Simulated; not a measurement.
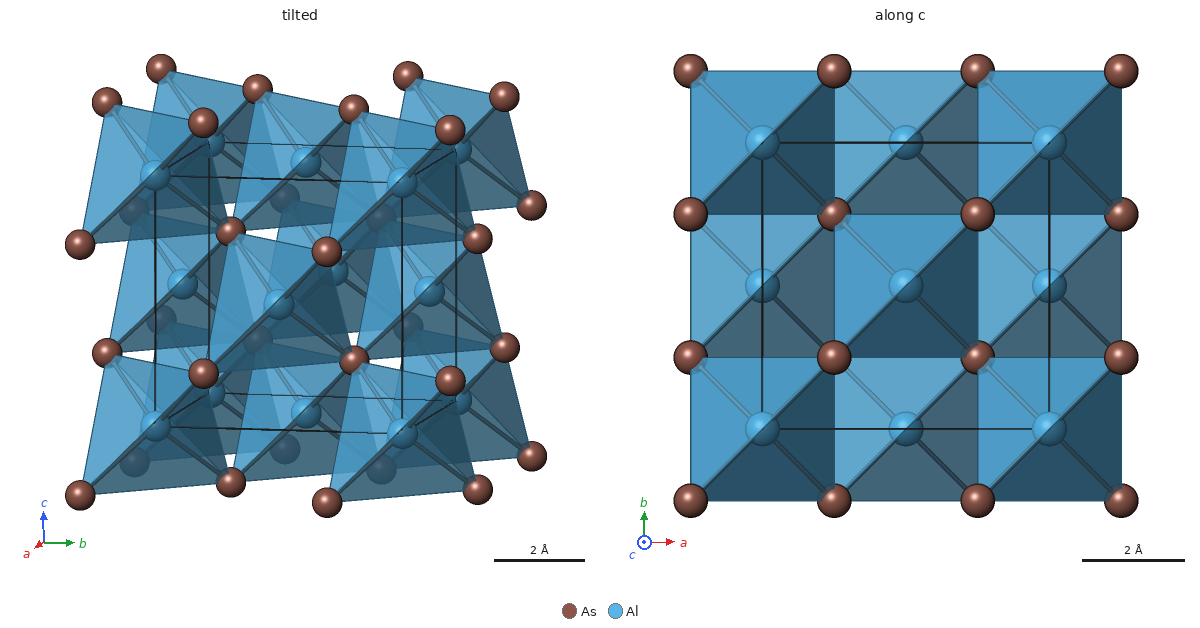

The image is a polyhedral drawing of a crystal, viewed slightly off an axis and along the c axis. Atoms at the boundary of the drawn cell (a repeat of the simulation cell) (the box) are drawn once for each face, edge or corner they touch. A few atoms beyond the faces are included.

AlAs, a = 5.67 Å, b = 5.66 Å, c = 5.67 Å, α = 90.00°, β = 89.73°, γ = 90.00°.

The calculation used DFT PBEsol, scalar-relativistic, plane waves, PAW, with plane-wave cutoff 420 eV, k-points about 0.32 Å⁻¹ apart, Gaussian smearing of 0.02 eV, no spin polarisation.

What is the band gap, if any?

Answer. A semiconductor at this level, with a gap of 1.31 eV, indirect; the smallest direct gap is 1.92 eV.

Which way would the volume go on relaxing?

Answer. The computed pressure is 0.3 GPa (compressed: it would expand).

It goes back to a structure as deposited in the Crystallography Open Database. The cell was then strained or its atoms displaced on purpose. It went into a calculation with the program.

The PBEsol single point behind this (2 atoms in its input) took 46 s of wall time on 2 threads of Arm Neoverse N1, with a peak memory of 0.58 GiB. The command was `dft run input.yaml --threads 2 --pin off --max-ram 5120MiB --backend cpu --events-out ev --progress --plain --runs-dir out`. The host was shared, and the program was a development build.
